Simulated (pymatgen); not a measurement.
# Two forms of MnN told apart by their powder lines

MnN is shown here in two structures: cubic F4̄3m with a = 4.231 Å, and hexagonal P6₃mc with a = 2.951 Å and c = 5.279 Å; both cells were computed by DFT. Both patterns are computed, not measured: kinematic X-ray intensities for Cu Kα₁ radiation (1.5406 Å) from 5° to 140°, with B factors of 0.5 to 0.9 Å² and neutral spherical atoms. Lines under 1 % of the strongest are left out.

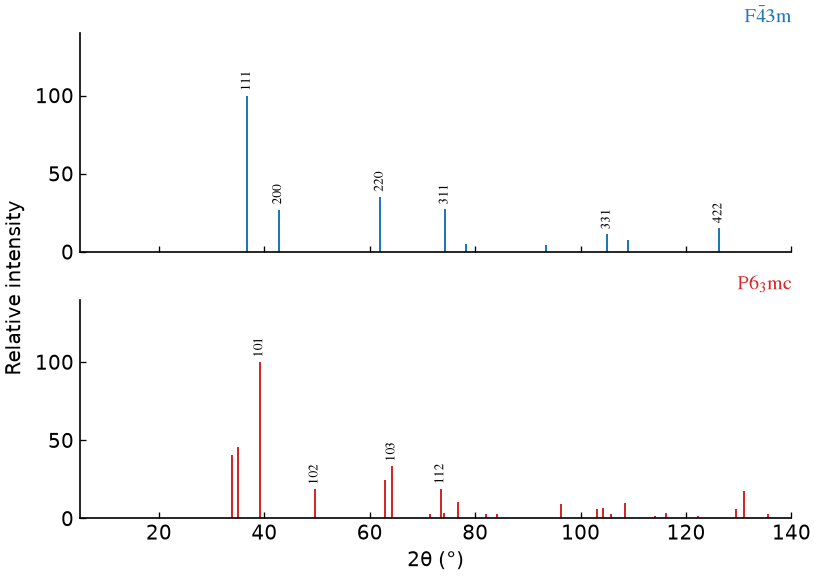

A line at 36.76° (100 %) points to F4̄3m: P6₃mc has none within 0.6° of it. A line at 39.13° (100 %) points to P6₃mc: F4̄3m has none within 0.6° of it. The F4̄3m form takes 9.5 Å³ an atom, the P6₃mc form 10.0 Å³. The simulation doesn't tell which of the two is stable.

Measured cost of the runs behind these results (pymatgen, X-ray powder pattern, MnN): 2 runs, 1.3 to 1.4 s each, on 1 thread of Arm Neoverse V2, shared host.
